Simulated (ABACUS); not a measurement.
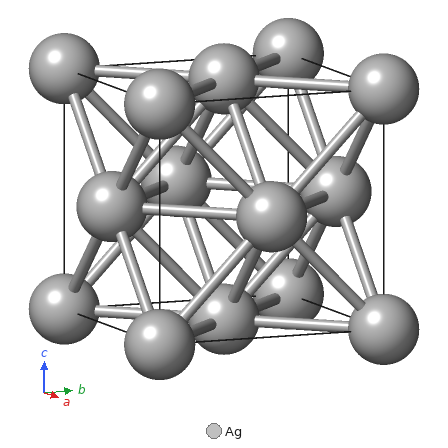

System: Ag, space group Fm-3m (No. 225). The picture shows the conventional cell.

Starting cell:
```
CELL_PARAMETERS angstrom
0.00000 2.04275 2.04275
2.04275 0.00000 2.04275
2.04275 2.04275 0.00000
ATOMIC_POSITIONS crystal
Ag 0.00000 0.00000 0.00000
```

Computed with ABACUS 3.10.1: DFT in plane waves or numerical atomic orbitals with pseudopotentials, no spin polarisation; energies at scaled volumes of the given cell, shape and fractions fixed, counted from the fit's minimum, third-order Birch-Murnaghan fit. Level: r2SCAN.

| setting | value |
| --- | --- |
| k mesh | 7×7×7 |
| occupations | Fermi–Dirac |
| smearing width | 0.05 eV |
| potentials | SG15 ONCV 1.2 PBE |
| wave cutoff | 1293 eV |
| density cutoff | 5170 eV |
| program settings | basis pw |

Predict the energy and pressure against volume. The volume takes the values 16.03, 16.71, 17.39, 18.07 Å³/atom.

A third-order Birch–Murnaghan fit gives V0 = 17.04 Å³/atom, B0 = 110 GPa and B′ = 5.7. The energy is 23.97 meV/atom at volume 16.03 Å³/atom and 18.76 meV/atom at 18.07 Å³/atom; the lowest computed point is at volume 17.39 Å³/atom (2.32 meV/atom), and no other minimum shows among the points. The pressure falls from 8.05 GPa at volume 16.03 Å³/atom to −5.50 GPa at 18.07 Å³/atom, and changes sign near 17.06 Å³/atom.

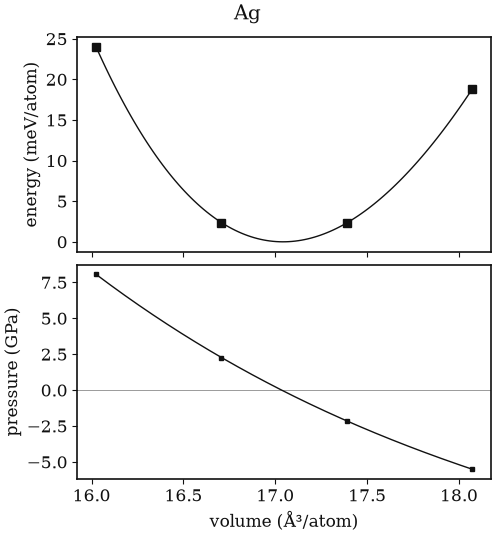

Note: coarse k mesh.

Run times: 4 of the runs behind this (r2SCAN equation of state) took 11 to 13 s of wall time each, on 4 MPI ranks of AMD EPYC 7R43 (Zen 3). The hosts were shared with other jobs.
